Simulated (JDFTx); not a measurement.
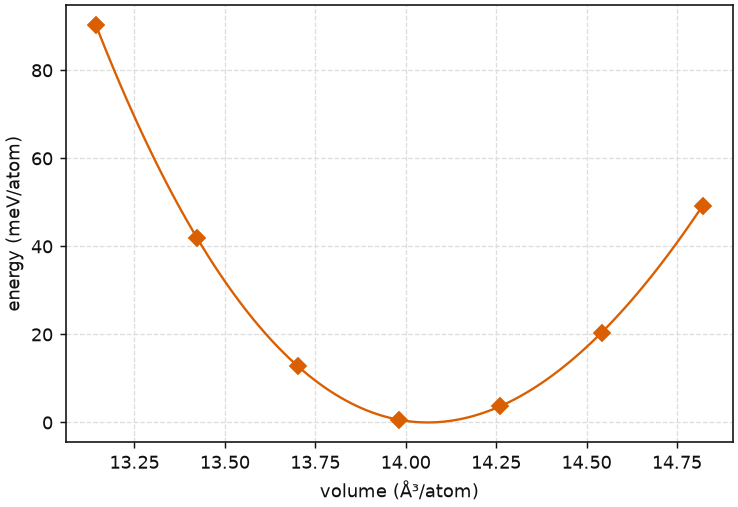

Computed with JDFTx 1.7.0 (patched build): plane-wave DFT, no spin polarisation; energies at scaled volumes of the given cell, shape and fractions fixed, counted from the fit's minimum, third-order Birch-Murnaghan fit. Level: r2SCAN.

```
       setting         value
        k mesh         6×6×3
   occupations   Fermi–Dirac
smearing width       0.05 eV
    potentials  SG15 PBE 1.2
   wave cutoff       1088 eV
density cutoff       8708 eV
```

Cell as given: a = 2.734 Å, b = 2.734 Å, c = 4.320 Å, α = 90.00°, β = 90.00°, γ = 120.00°; 2 atoms.

Caption: Energy against volume for Os, space group P6_3/mmc (No. 194).

A third-order Birch–Murnaghan fit gives V0 = 14.06 Å³/atom, B0 = 425 GPa and B′ = 4.7. The energy is 90.29 meV/atom at volume 13.14 Å³/atom and 49.24 meV/atom at 14.82 Å³/atom; the lowest computed point is at volume 13.98 Å³/atom (0.60 meV/atom).

Keep in mind: coarse k mesh; metagga forces on grid; shape and atomic fractions are frozen while scaling, which makes layered, chain and framework solids too stiff.
